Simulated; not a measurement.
# CH8NOSi2: geometry relaxation

System: CH8NOSi2, multiplicity 2.
Method: UKS PBE0-D4/def2-TZVP.

Figures and captions count atoms from 1; the log counts them from 0 in places.

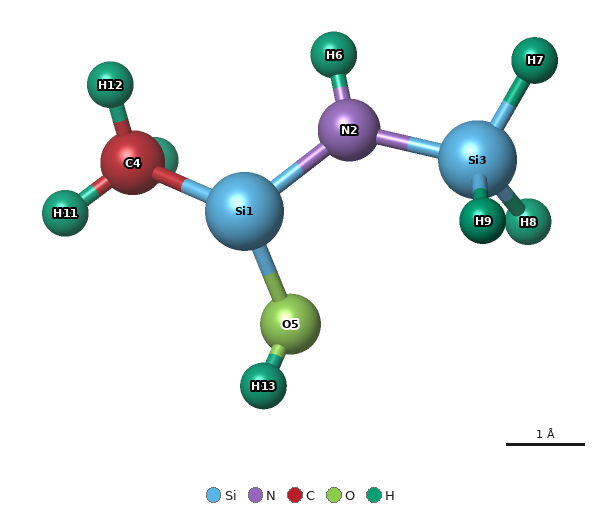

Fig. 1: The input geometry (ball-and-stick view, seen at a tilt; atoms are numbered from 1 in the order of the input). Bond lengths as drawn: C–H 1.09 Å, C–Si 1.87 Å, H–N 1.01 Å, H–O 0.96 Å, H–Si 1.48 to 1.49 Å, N–Si 1.72 to 1.74 Å and O–Si 1.67 Å.

**Input**
```yaml
crystal:
  periodic: [false, false, false]
  atoms:
    - {symbol: Si, position_ang: [-0.229194, -1.602579, 0.967514]}
    - {symbol: N, position_ang: [-0.528807, 0.053129, 1.323205]}
    - {symbol: Si, position_ang: [0.504859, 1.101963, 2.245669]}
    - {symbol: C, position_ang: [-1.304051, -2.142759, -0.464183]}
    - {symbol: O, position_ang: [1.391892, -1.594792, 0.582419]}
    - {symbol: H, position_ang: [-1.450548, 0.407469, 1.112731]}
    - {symbol: H, position_ang: [-0.320034, 2.236673, 2.735001]}
    - {symbol: H, position_ang: [1.634556, 1.633777, 1.442559]}
    - {symbol: H, position_ang: [1.072251, 0.361322, 3.403788]}
    - {symbol: H, position_ang: [-1.070476, -1.529920, -1.340284]}
    - {symbol: H, position_ang: [-1.129162, -3.192530, -0.707387]}
    - {symbol: H, position_ang: [-2.362682, -2.024307, -0.221098]}
    - {symbol: H, position_ang: [1.891471, -2.385638, 0.789087]}
basis:
  gaussian: {orbitals: def2-TZVP}
magnetization: {spin_polarized: true, initial_magnetization: 1}
hamiltonian: {xc: pbe0, dispersion: d4}
relax: {f_tol: 0.005, max_steps: 200}
```

Run on 4 CPU threads, shared host.

Launched with:
```bash
dft run in.yaml --threads 4 --pin off --events-out ev --progress --plain --max-ram 46080MiB --backend cuda --devices 0, --max-vram 37GiB
```

**Output**
```
Functional definition: PBE0
  name "PBE0"
  cite "Adamo & Barone, J. Chem. Phys. 110, 6158 (1999) doi:10.1063/1.478522"
  cite "Perdew, Burke & Ernzerhof, Phys. Rev. Lett. 77, 3865 (1996) doi:10.1103/PhysRevLett.77.3865"
  parent pbe
  parameter a = 0.25
  parameter kappa = 0.804
  parameter beta = 0.06672455060314922
  exchange = (1 - a)*pbe_x(kappa = kappa, mu = beta*pi^2/3) + a*exact_x
  correlation = pbe_c(beta = beta)
1374 factors; their error is unknown
mean field evaluation 1: about -20437.5894 eV, gradient 6.2e1 eV
mean field evaluation 2: about -20418.7830 eV, gradient 8.8e1 eV
mean field evaluation 4: about -20451.6369 eV, gradient 5.1e0 eV
mean field evaluation 8: about -20451.7576 eV, gradient 1.4e-1 eV
mean field evaluation 16: about -20451.8264 eV, gradient 2.1e-4 eV
mean field -20451.82644453 eV, -751.5907590908 hartree, gradient 2.3e-5 eV, S^2 0.751995; 0 other end points of the search recorded, 0 dependent functions left out
the calculation of the forces begins
reference -20451.82648234 eV, -751.5907604800 hartree; 29, 28 occupied and 186, 187 virtual orbitals, 1374 factors
relax step   1: F+E_penalty+E_count = -20452.09059470 eV  Δ(F+E_penalty+E_count) = +0.000e0 eV  max|allowed force component| = 3.220e-1 eV/Å  Δτ_max = 0.0000 Å  (32 SCF iters, accepted)
these checks for a lower state are left out or cut short: starts, cluster_reference, orbital_swaps, neighbouring_geometries, increment
1374 factors; their error is unknown
mean field -20451.83174033 eV, -751.5909537078 hartree, gradient 1.2e-5 eV, S^2 0.751986; 0 other end points of the search recorded, 0 dependent functions left out
[... from here on the field's lines of each further geometry are left out, up to the last ...]
relax step   2: F+E_penalty+E_count = -20452.09581605 eV  Δ(F+E_penalty+E_count) = -5.221e-3 eV  max|allowed force component| = 1.650e-1 eV/Å  Δτ_max = 0.0347 Å  (34 SCF iters, accepted)
relax step   3: F+E_penalty+E_count = -20452.09983424 eV  Δ(F+E_penalty+E_count) = -4.018e-3 eV  max|allowed force component| = 6.299e-2 eV/Å  Δτ_max = 0.0612 Å  (33 SCF iters, accepted)
relax step   4: F+E_penalty+E_count = -20452.09363745 eV  Δ(F+E_penalty+E_count) = +6.197e-3 eV  max|allowed force component| = 4.865e-1 eV/Å  Δτ_max = 0.0440 Å  (33 SCF iters, rejected (line search))
relax step   5: F+E_penalty+E_count = -20452.10105297 eV  Δ(F+E_penalty+E_count) = -1.219e-3 eV  max|allowed force component| = 3.589e-2 eV/Å  Δτ_max = 0.0214 Å  (34 SCF iters, accepted)
relax step   6: F+E_penalty+E_count = -20452.10327099 eV  Δ(F+E_penalty+E_count) = -2.218e-3 eV  max|allowed force component| = 5.781e-2 eV/Å  Δτ_max = 0.0999 Å  (33 SCF iters, accepted)
relax step   7: F+E_penalty+E_count = -20452.10495834 eV  Δ(F+E_penalty+E_count) = -1.687e-3 eV  max|allowed force component| = 6.304e-2 eV/Å  Δτ_max = 0.0814 Å  (32 SCF iters, accepted)
relax step   8: F+E_penalty+E_count = -20452.10574010 eV  Δ(F+E_penalty+E_count) = -7.818e-4 eV  max|allowed force component| = 3.527e-2 eV/Å  Δτ_max = 0.0243 Å  (33 SCF iters, accepted)
relax step   9: F+E_penalty+E_count = -20452.10622951 eV  Δ(F+E_penalty+E_count) = -4.894e-4 eV  max|allowed force component| = 5.446e-2 eV/Å  Δτ_max = 0.0366 Å  (33 SCF iters, accepted)
relax step  10: F+E_penalty+E_count = -20452.10640034 eV  Δ(F+E_penalty+E_count) = -1.708e-4 eV  max|allowed force component| = 5.579e-2 eV/Å  Δτ_max = 0.0251 Å  (34 SCF iters, accepted)
relax step  11: F+E_penalty+E_count = -20452.10654640 eV  Δ(F+E_penalty+E_count) = -1.461e-4 eV  max|allowed force component| = 3.290e-2 eV/Å  Δτ_max = 0.0152 Å  (35 SCF iters, accepted)
relax step  12: F+E_penalty+E_count = -20452.10661745 eV  Δ(F+E_penalty+E_count) = -7.104e-5 eV  max|allowed force component| = 1.087e-2 eV/Å  Δτ_max = 0.0106 Å  (35 SCF iters, accepted)
relax step  13: F+E_penalty+E_count = -20452.10665887 eV  Δ(F+E_penalty+E_count) = -4.142e-5 eV  max|allowed force component| = 1.332e-2 eV/Å  Δτ_max = 0.0127 Å  (34 SCF iters, accepted)
relax step  14: F+E_penalty+E_count = -20452.10668728 eV  Δ(F+E_penalty+E_count) = -2.841e-5 eV  max|allowed force component| = 8.392e-3 eV/Å  Δτ_max = 0.0073 Å  (27 SCF iters, accepted)
relax step  15: F+E_penalty+E_count = -20452.10670158 eV  Δ(F+E_penalty+E_count) = -1.430e-5 eV  max|allowed force component| = 5.138e-3 eV/Å  Δτ_max = 0.0057 Å  (27 SCF iters, accepted)
relax step  16: F+E_penalty+E_count = -20452.10671582 eV  Δ(F+E_penalty+E_count) = -1.424e-5 eV  max|allowed force component| = 3.479e-3 eV/Å  Δτ_max = 0.0081 Å  (27 SCF iters, accepted)
the calculation of the forces begins
reference -20451.84084496 eV, -751.5912882965 hartree; 29, 28 occupied and 186, 187 virtual orbitals, 1374 factors
relax step  17: F+E_penalty+E_count = -20452.10672046 eV  Δ(F+E_penalty+E_count) = -4.641e-6 eV  max|allowed force component| = 4.586e-3 eV/Å  Δτ_max = 0.0057 Å  (27 SCF iters, accepted)
1374 factors; their error is unknown
mean field evaluation 128: about -20451.7722 eV, gradient 2.2e-1 eV
```

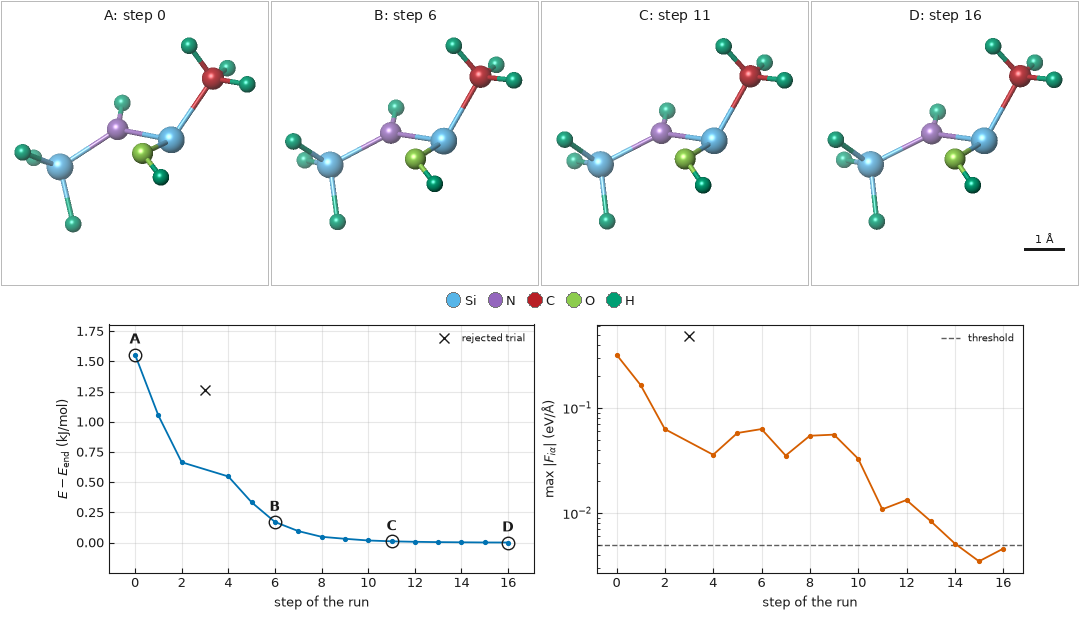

Fig. 2: Frames of the relaxation (ball-and-stick view, seen at an oblique angle) above the curves, on which the letters mark them (the first geometry is step 0 here and step 1 in the log).

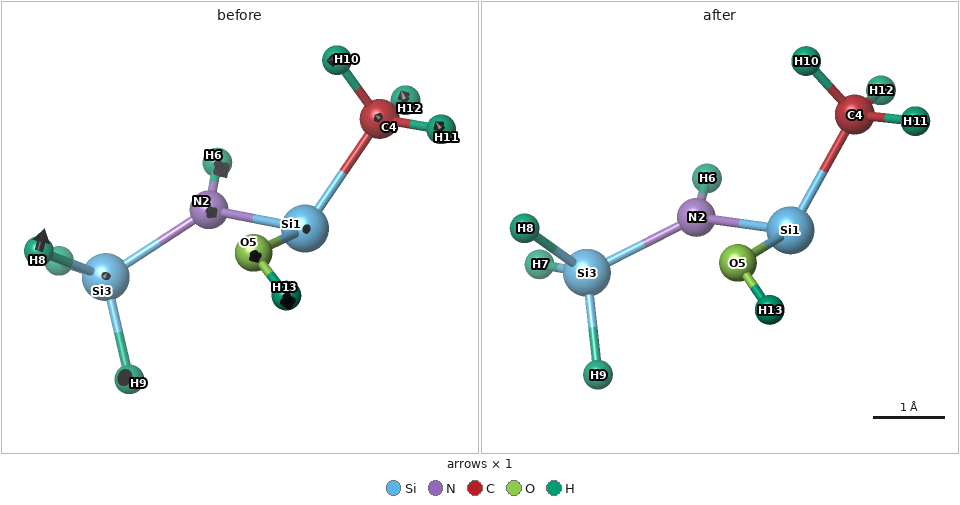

Fig. 3: Before (left) and after (right) the relaxation, at one scale (ball-and-stick view, seen at an oblique angle). The black arrows give the displacements, at true length. The atom that moves furthest after the best rigid fit is H8 (0.33 Å). Largest moves by element: H 0.33 Å, O 0.19 Å, N 0.18 Å, C 0.10 Å, Si 0.10 Å. Distances before and after: Si1–O5 1.666 → 1.659 Å, N2–Si3 1.738 → 1.733 Å. After 16 geometry steps the energy has fallen by 1.56 kJ/mol. The largest force component goes from 0.32 to 0.0046 eV/Å. The line search rejected the trial step at point 3 (counted from 0) and went back. (Atoms are counted from 1 in the order of the input.)

```
mean field -20451.84080628 eV, -751.5912868752 hartree, gradient 2.2e-5 eV, S^2 0.752021; 1 other end points of the search recorded, 0 dependent functions left out
the calculation of the forces begins
reference -20451.84084496 eV, -751.5912882965 hartree; 29, 28 occupied and 186, 187 virtual orbitals, 1374 factors
Total energy: -20452.10675914 eV, -751.6010604624 hartree
Atom 0 at    -0.295853    -1.657333     1.011358 Å, force     0.000750     0.001283     0.001223 eV/Å
Atom 1 at    -0.614609    -0.028338     1.463899 Å, force    -0.003747     0.000317    -0.000783 eV/Å
Atom 2 at     0.518055     1.080919     2.163989 Å, force     0.004586    -0.000010    -0.001379 eV/Å
Atom 3 at    -1.259511    -2.081732    -0.538740 Å, force     0.000300     0.001129    -0.002829 eV/Å
Atom 4 at     1.342580    -1.648387     0.751451 Å, force    -0.000803    -0.000018     0.000540 eV/Å
Atom 5 at    -1.567449     0.296016     1.392151 Å, force     0.001357    -0.002212    -0.000156 eV/Å
Atom 6 at    -0.267301     2.197074     2.757220 Å, force     0.000541    -0.001318     0.001063 eV/Å
Atom 7 at     1.459611     1.650511     1.165085 Å, force    -0.000307     0.001118    -0.000258 eV/Å
Atom 8 at     1.317369     0.424811     3.230760 Å, force    -0.001788     0.001445     0.001274 eV/Å
Atom 9 at    -0.947736    -1.417833    -1.351397 Å, force    -0.000468    -0.001499     0.001250 eV/Å
Atom 10 at    -1.081969    -3.115659    -0.840724 Å, force    -0.000161     0.000003    -0.000067 eV/Å
Atom 11 at    -2.332827    -1.957353    -0.374816 Å, force     0.000068    -0.000085     0.000477 eV/Å
Atom 12 at     1.829715    -2.420888     1.038785 Å, force    -0.000327    -0.000152    -0.000355 eV/Å
Dipole moment:    -0.202736    -0.222987    -0.079670 e Å
```

**Trajectory as extended XYZ (Å, eV, eV/Å), 8 of the 17 frames kept, from step=1 to step=17**
```
13
Properties=species:S:1:pos:R:3:forces:R:3 step=1 energy=-20452.09060
Si   -0.2292   -1.6026    0.9675    0.3220   0.0612  -0.0250
N    -0.5288    0.0531    1.3232   -0.0855   0.0730   0.0730
Si    0.5049    1.1020    2.2457   -0.0287  -0.1711  -0.1052
C    -1.3041   -2.1428   -0.4642   -0.0381   0.0312  -0.0138
O     1.3919   -1.5948    0.5824   -0.1415  -0.0663   0.0707
H    -1.4505    0.4075    1.1127    0.0113   0.0012   0.0232
H    -0.3200    2.2367    2.7350   -0.0112   0.0221   0.0061
H     1.6346    1.6338    1.4426    0.0002   0.0432   0.0014
H     1.0723    0.3613    3.4038    0.0106   0.0287   0.0065
H    -1.0705   -1.5299   -1.3403   -0.0053  -0.0185  -0.0254
H    -1.1292   -3.1925   -0.7074    0.0008   0.0133  -0.0149
H    -2.3627   -2.0243   -0.2211   -0.0107  -0.0075  -0.0055
H     1.8915   -2.3856    0.7891   -0.0239  -0.0105   0.0088
13
Properties=species:S:1:pos:R:3:forces:R:3 step=3 energy=-20452.09983
Si   -0.2297   -1.6161    0.9769   -0.0605  -0.0284  -0.0160
N    -0.5530    0.0292    1.3618    0.0630   0.0008   0.0242
Si    0.5059    1.0985    2.2220    0.0023   0.0122   0.0024
C    -1.2916   -2.1177   -0.4845    0.0257  -0.0101  -0.0222
O     1.3943   -1.6272    0.6408   -0.0059   0.0190  -0.0047
H    -1.4853    0.3712    1.1818    0.0113  -0.0102   0.0025
H    -0.3197    2.2278    2.7301    0.0115  -0.0096   0.0066
H     1.5914    1.6548    1.3719   -0.0249  -0.0046  -0.0072
H     1.1412    0.3926    3.3675   -0.0113   0.0134  -0.0183
H    -1.0610   -1.4866   -1.3491    0.0020   0.0068   0.0159
H    -1.1107   -3.1594   -0.7569   -0.0044  -0.0012   0.0017
H    -2.3528   -2.0143   -0.2442    0.0034   0.0045   0.0018
H     1.8709   -2.4312    0.8510   -0.0122   0.0073   0.0133
13
Properties=species:S:1:pos:R:3:forces:R:3 step=6 energy=-20452.10327
Si   -0.2601   -1.6326    0.9920    0.0133  -0.0456   0.0578
N    -0.5704    0.0069    1.4119   -0.0028  -0.0022  -0.0531
Si    0.5128    1.1032    2.2060   -0.0156  -0.0389  -0.0108
C    -1.2816   -2.1057   -0.5076    0.0008   0.0326  -0.0017
O     1.3724   -1.6526    0.6987    0.0241  -0.0307   0.0008
H    -1.4973    0.3557    1.2154    0.0134   0.0108   0.0278
H    -0.3055    2.2106    2.7703    0.0063  -0.0020  -0.0034
H     1.5249    1.6884    1.2873   -0.0098   0.0041   0.0032
H     1.2331    0.4115    3.3071   -0.0062   0.0054  -0.0160
H    -1.0350   -1.4489   -1.3481   -0.0035  -0.0038   0.0011
H    -1.0848   -3.1390   -0.8008    0.0083   0.0083   0.0068
H    -2.3495   -2.0183   -0.2908    0.0113   0.0101  -0.0057
H     1.8409   -2.4573    0.9277   -0.0397   0.0516  -0.0069
13
Properties=species:S:1:pos:R:3:forces:R:3 step=8 energy=-20452.10574
Si   -0.2770   -1.6519    1.0107   -0.0220   0.0029  -0.0265
N    -0.5870   -0.0132    1.4323   -0.0287   0.0003  -0.0096
Si    0.5131    1.0968    2.1791    0.0225   0.0001  -0.0037
C    -1.2678   -2.0883   -0.5216    0.0014  -0.0003   0.0353
O     1.3596   -1.6686    0.7425    0.0048  -0.0188   0.0047
H    -1.5267    0.3238    1.2823    0.0107   0.0040   0.0123
H    -0.2947    2.1884    2.7880    0.0029  -0.0022  -0.0043
H     1.4664    1.7062    1.2126   -0.0133  -0.0075   0.0185
H     1.2983    0.4155    3.2407   -0.0011   0.0066  -0.0089
H    -0.9876   -1.4179   -1.3402    0.0029  -0.0081  -0.0032
H    -1.0813   -3.1193   -0.8285    0.0031   0.0052  -0.0045
H    -2.3390   -1.9838   -0.3300    0.0089   0.0033  -0.0069
H     1.8236   -2.4658    1.0010    0.0078   0.0144  -0.0032
13
Properties=species:S:1:pos:R:3:forces:R:3 step=10 energy=-20452.10640
Si   -0.2896   -1.6517    1.0114   -0.0112   0.0067  -0.0039
N    -0.6011   -0.0152    1.4414   -0.0558   0.0041  -0.0074
Si    0.5158    1.0911    2.1687    0.0072  -0.0080   0.0113
C    -1.2621   -2.0876   -0.5306    0.0099   0.0103  -0.0189
O     1.3486   -1.6600    0.7514    0.0007  -0.0116  -0.0001
H    -1.5501    0.3152    1.3387    0.0368  -0.0137   0.0027
H    -0.2810    2.1782    2.7995    0.0043   0.0059  -0.0078
H     1.4483    1.7011    1.1854    0.0002   0.0109  -0.0049
H     1.3250    0.4100    3.2108    0.0053  -0.0019   0.0103
H    -0.9498   -1.4345   -1.3525   -0.0053  -0.0072   0.0147
H    -1.0910   -3.1254   -0.8233   -0.0040   0.0007   0.0057
H    -2.3341   -1.9554   -0.3640    0.0038  -0.0034   0.0003
H     1.8213   -2.4440    1.0322    0.0079   0.0070  -0.0021
13
Properties=species:S:1:pos:R:3:forces:R:3 step=12 energy=-20452.10662
Si   -0.2936   -1.6539    1.0105    0.0109   0.0033   0.0060
N    -0.6089   -0.0211    1.4520   -0.0006   0.0065   0.0012
Si    0.5167    1.0857    2.1676    0.0025   0.0004  -0.0033
C    -1.2608   -2.0858   -0.5348   -0.0077  -0.0039  -0.0042
O     1.3447   -1.6545    0.7486   -0.0023  -0.0076   0.0050
H    -1.5583    0.3081    1.3593    0.0036  -0.0015   0.0021
H    -0.2725    2.1845    2.7878   -0.0025  -0.0029  -0.0015
H     1.4487    1.6851    1.1767   -0.0016  -0.0034  -0.0008
H     1.3260    0.4131    3.2159   -0.0025  -0.0013   0.0007
H    -0.9424   -1.4349   -1.3552    0.0001   0.0010  -0.0011
H    -1.0930   -3.1249   -0.8244    0.0004   0.0017  -0.0022
H    -2.3331   -1.9497   -0.3732    0.0027   0.0002   0.0009
H     1.8266   -2.4298    1.0382   -0.0029   0.0075  -0.0027
13
Properties=species:S:1:pos:R:3:forces:R:3 step=15 energy=-20452.10670
Si   -0.2948   -1.6562    1.0109   -0.0020  -0.0007   0.0019
N    -0.6130   -0.0259    1.4593    0.0044  -0.0010  -0.0006
Si    0.5177    1.0820    2.1649    0.0011  -0.0009  -0.0009
C    -1.2605   -2.0830   -0.5374   -0.0006  -0.0017   0.0013
O     1.3432   -1.6507    0.7495    0.0034   0.0051  -0.0016
H    -1.5647    0.2998    1.3792   -0.0016   0.0017   0.0015
H    -0.2683    2.1921    2.7684   -0.0008  -0.0008  -0.0006
H     1.4561    1.6619    1.1688   -0.0011  -0.0007   0.0004
H     1.3199    0.4191    3.2251   -0.0009   0.0007   0.0000
H    -0.9466   -1.4236   -1.3527    0.0008   0.0004  -0.0017
H    -1.0868   -3.1188   -0.8351    0.0004   0.0002  -0.0015
H    -2.3333   -1.9542   -0.3738    0.0002   0.0002   0.0011
H     1.8312   -2.4207    1.0418   -0.0035  -0.0026   0.0008
13
Properties=species:S:1:pos:R:3:forces:R:3 step=17 energy=-20452.10672
Si   -0.2959   -1.6573    1.0114    0.0008   0.0013   0.0012
N    -0.6146   -0.0283    1.4639   -0.0037   0.0003  -0.0008
Si    0.5181    1.0809    2.1640    0.0046   0.0000  -0.0014
C    -1.2595   -2.0817   -0.5387    0.0003   0.0011  -0.0028
O     1.3426   -1.6484    0.7515   -0.0008   0.0000   0.0005
H    -1.5674    0.2960    1.3922    0.0014  -0.0022  -0.0002
H    -0.2673    2.1971    2.7572    0.0005  -0.0013   0.0011
H     1.4596    1.6505    1.1651   -0.0003   0.0011  -0.0003
H     1.3174    0.4248    3.2308   -0.0018   0.0014   0.0013
H    -0.9477   -1.4178   -1.3514   -0.0005  -0.0015   0.0013
H    -1.0820   -3.1157   -0.8407   -0.0002   0.0000  -0.0001
H    -2.3328   -1.9574   -0.3748    0.0001  -0.0001   0.0005
H     1.8297   -2.4209    1.0388   -0.0003  -0.0002  -0.0004
```

**Results in brief**

| quantity | value |
| --- | --- |
| outcome | converged |
| total energy | −20452.1068 eV |
| mean-field energy | −20451.8408 eV |
| dispersion energy | −0.2659 eV |
| ⟨S²⟩ | 0.752 |
| SCF solution under orbital rotations | stable |
| largest force (length of the vector) at the end | 0.005 eV/Å |
| dipole moment | 1.50 D |
| wall time | 41 s (CPU time 45 s) |
| peak memory | 1.1 GiB |

Hardware used: one NVIDIA H100 GPU, with 4 threads of AMD EPYC 7R13. The machine and GPU were shared, and the program was a development build.
